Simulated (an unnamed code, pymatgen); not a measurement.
# Which functional gets the lattice constants of Pd right?

Pd, cubic, space group Fm3̄m (No. 225); a = 3.900 Å, as measured (Physical Review, Serie 3. B - Condensed Matter 48, 11685 (1993)). The cell and the atoms were relaxed at zero pressure with eight functionals in the unnamed code.

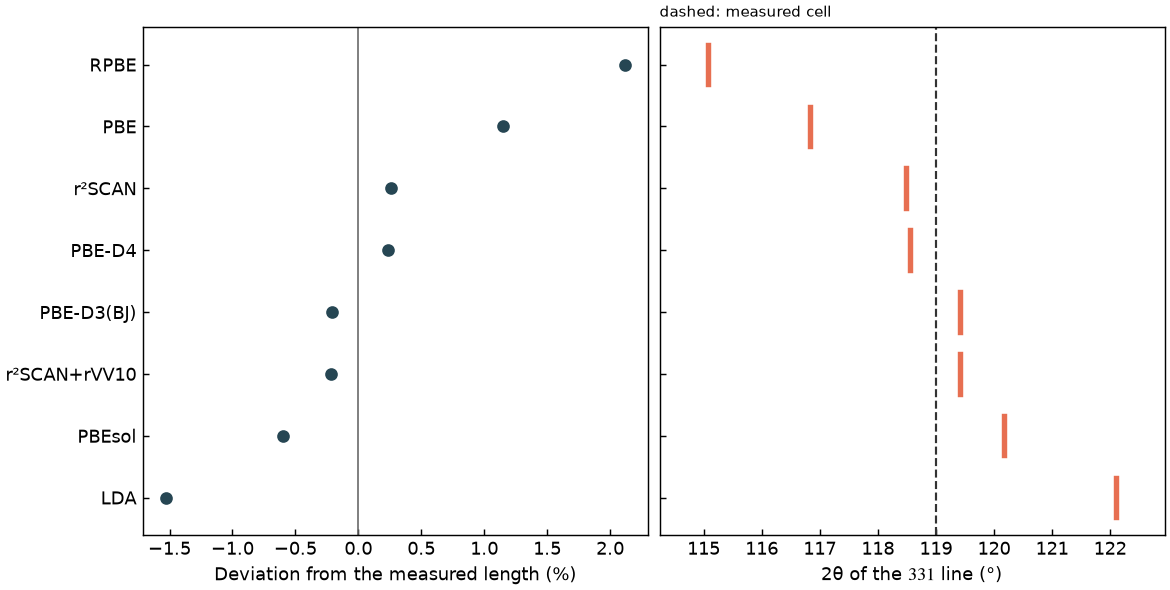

r²SCAN+rVV10, PBE-D3(BJ) and PBE-D4 come closest to the measured volume (−0.6 %, −0.6 % and +0.7 %); LDA gives the smallest cell (−4.5 %) and RPBE the largest (+6.5 %). LDA, PBEsol and PBE follow in their usual order: LDA binds most strongly, PBE least. The dispersion correction in PBE-D3(BJ) makes the cell's volume 4.0 % smaller than with PBE alone. In a powder pattern that matters: with Cu Kα radiation (1.5418 Å) the (331) line stands at 119.00° for the measured cell and between 115.08° and 122.10° for the computed ones, a smaller cell giving the larger angle. The computed cells leave out thermal expansion and zero-point motion, which usually make a real cell slightly larger; the temperature of the measurement isn't recorded.

```
  functional  a (Å)  volume (%)
    measured  3.900            
         LDA  3.840        −4.5
      PBEsol  3.877        −1.8
r²SCAN+rVV10  3.892        −0.6
  PBE-D3(BJ)  3.892        −0.6
      PBE-D4  3.909        +0.7
      r²SCAN  3.910        +0.8
         PBE  3.945        +3.5
        RPBE  3.983        +6.5
```

Run times and hardware (Pd), all on 4 threads of Arm Neoverse N1, shared host:

| program | run | level | atoms | k-mesh | cutoff | wall time |
| --- | --- | --- | --- | --- | --- | --- |
| pymatgen | X-ray powder pattern | – | – | – | – | 2.9 s |
| unnamed code | cell relaxation | PBE | 1 | 14×14×14 | 420 eV | 2.9 s |
| unnamed code | cell relaxation | LDA | 1 | 14×14×14 | 420 eV | 2.9 s |
| unnamed code | cell relaxation | PBEsol | 1 | 14×14×14 | 420 eV | 2.5 s |
| unnamed code | cell relaxation | PBE-D3(BJ) | 1 | 14×14×14 | 420 eV | 2 s |
| unnamed code | cell relaxation | PBE-D4 | 1 | 14×14×14 | 420 eV | 2.5 s |
| unnamed code | cell relaxation | RPBE | 1 | 14×14×14 | 420 eV | 4 s |
| unnamed code | cell relaxation | r2SCAN | 1 | 14×14×14 | 500 eV | 5.8 s |
| unnamed code | cell relaxation | r2SCAN+rVV10 | 1 | 14×14×14 | 500 eV | 11 s |
